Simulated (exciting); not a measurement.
# The O K absorption edge of PbO, electron and core hole interacting

Litharge (PbO), tetragonal, space group P4/nmm (No. 129), with a = 3.990 Å and c = 5.010 Å. The absorbing O atom has four Pb at 2.33 Å and four O at 2.82 Å as nearest neighbours. The O K edge comes from the Bethe–Salpeter equation on PBE bands in exciting, an all-electron program, with 28 empty bands on 4 × 4 × 3 k-points and a Lorentzian half width of 0.45 eV. One curve leaves out the interaction between the excited electron and the core hole.

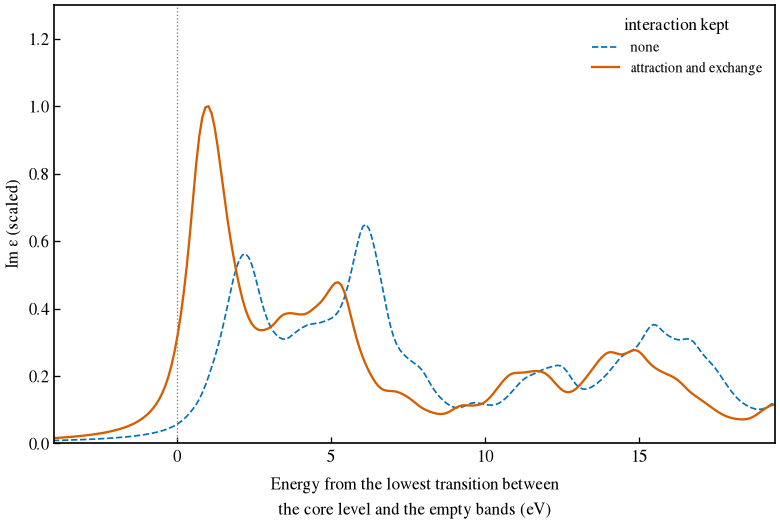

In the range drawn the curve without any interaction is highest at 6.1 eV, the one with the full interaction at 1.0 eV. Of the absorption drawn, the part below 3 eV rises from 20 to 38 %: the attraction between the electron and the hole moves weight down. The first bright line lies within 0.1 eV of the plot's zero. On 48 k-points such energies aren't converged. Small wiggles at higher energy come partly from the coarse mesh. Absolute edge energies aren't given, since Kohn–Sham levels miss them by far.

Values given without a source come from calculations.

Measured cost of this study's runs, whether or not they are used above (exciting, PBE, LAPW, PbO, 4 atoms, k-mesh 4×4×3), on shared hosts:

| run | empty bands | hardware | runs | wall time |
| --- | --- | --- | --- | --- |
| SCF | – | 2 MPI ranks of Arm Neoverse V2 | 2 | 40 to 48 s each |
| core-level BSE | 28 | 2 MPI ranks of Arm Neoverse V2 | 1 | 18 min |
| independent-particle core spectrum, from stored matrix elements | 28 | 2 threads of Arm Neoverse V2 | 1 | 3 s |

Each time is that of one step. Some steps read the files of earlier runs, which need not all be listed here.
